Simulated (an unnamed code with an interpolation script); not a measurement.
# Density of states of SiO₂: LDA and G₀W₀

Cristobalite (SiO₂) in the tetragonal space group P4₁2₁2, a = 4.982 Å and c = 6.963 Å. LDA levels and G₀W₀ quasiparticle levels, both computed with an electronic-structure code and interpolated to a dense mesh through Wannier functions; each level is drawn as a Gaussian (σ = 0.21 eV), and only the bands next to the gap are shown, the empty ones as far up as the interpolation can be trusted.

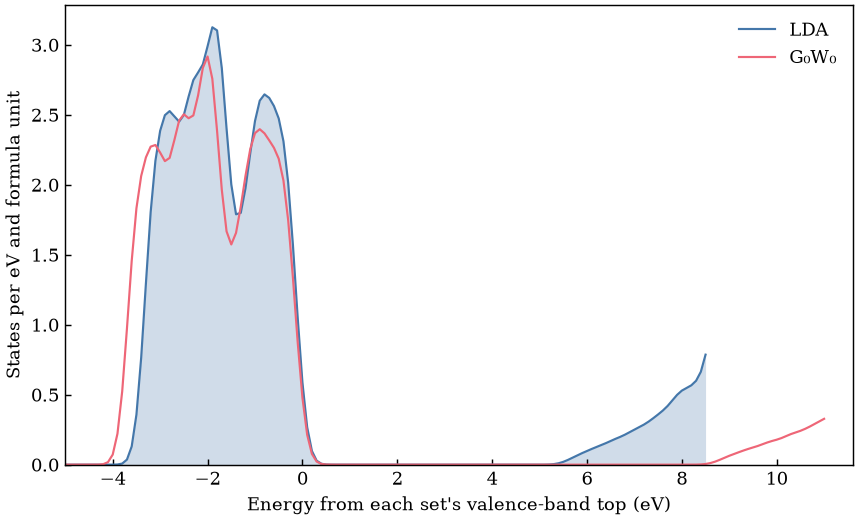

The quasiparticle correction widens the gap from 5.52 to 8.69 eV. The filled bands in the plot are 3.29 eV wide in LDA and 3.66 eV in G₀W₀. Basis and mesh are finite, so the G₀W₀ gap isn't fully converged. It also depends on the LDA levels that it starts from.

Wall times in the study that this comes from, which may hold more runs than are used here (LDA, SiO2, 12 atoms, k-mesh 4×4×2, cutoff 420 eV), all on 1 × NVIDIA H100 80GB HBM3 (shared by up to 6 runs) with 3 threads of AMD EPYC 7R13 (Zen 3), shared host:

| run | empty bands | screening cutoff | frequencies | wall time |
| --- | --- | --- | --- | --- |
| SCF and Wannier overlaps | – | – | – | 94 s |
| G0W0 | 720 | 150 eV | contour deformation | 3.4 min |
